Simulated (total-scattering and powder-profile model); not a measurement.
# K₂CaC₂O₆: one structure, two pair distribution functions

K₂CaC₂O₆ in the trigonal space group R3̄m, with a = 5.382 Å and c = 18.156 Å. Both functions were computed from this structure, cut at Q = 24 Å⁻¹.

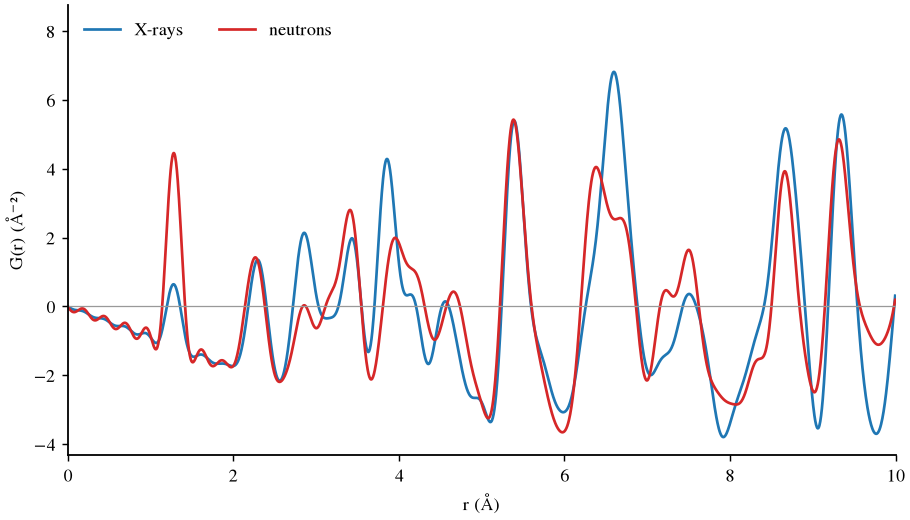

Every pair of atoms contributes at the same distance to both curves, but not with the same weight, since it counts by the product of what both atoms scatter. Ca–Ca pairs, nearest at 5.38 Å, have a weight of 3.48 with X-rays and 0.74 with neutrons (1 would be a pair of average scatterers). X-rays weigh atoms by their electrons (Ca 20, K 19, O 8 and C 6), neutrons by nuclear scattering lengths (Ca 4.7 fm, K 3.7 fm, O 5.8 fm and C 6.6 fm).
